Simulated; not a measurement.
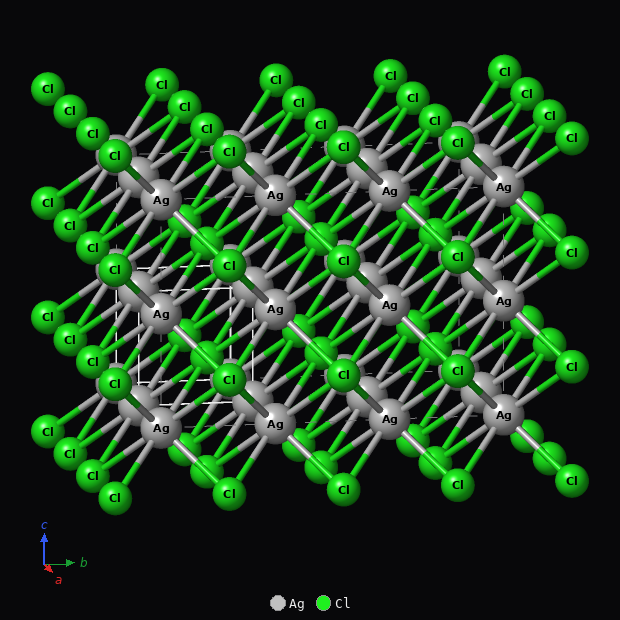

AgCl (space group Pm-3m, No. 221): the input geometry of an electronic-structure calculation (not necessarily at equilibrium).

Bonds are taken as Ag–Cl below 3.2 Å. Simplification: prune 0- and 1-connected atoms, fold 2-connected ones into links.

### What kind of net remains, and which atoms are its nodes?

A uninodal 8-connected, three-periodic net: Ag and Cl are 8-connected nodes.

### Which named net is it?

It is the bcu net, known from CsCl and the body-centred cubic metals.

### Is the net interpenetrated?

It is a single net, without interpenetration.

### Give the first six terms of the coordination sequence (nodes one, two, three … edges away).

Ag and Cl: 8, 26, 56, 98, 152, 218.

The simplified net, drawn on the atoms' positions. Nodes are coloured by element. Short stubs are edges that leave the cut-out.

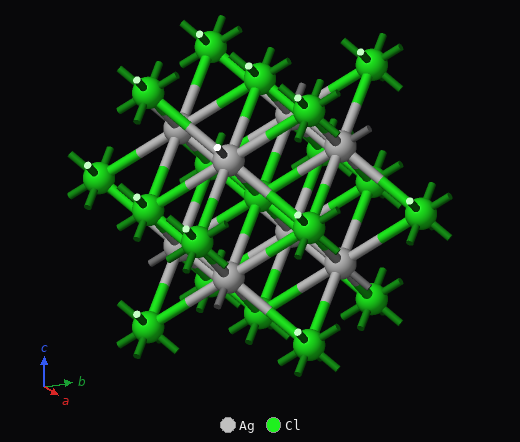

Run time: the PBEsol single point behind this (2 atoms in its input) took 0.38 s (wall time) on 2 threads of AMD EPYC 9R45 (Zen 5), with a peak memory of 0.38 GiB. The host was shared, and the program was a development build.
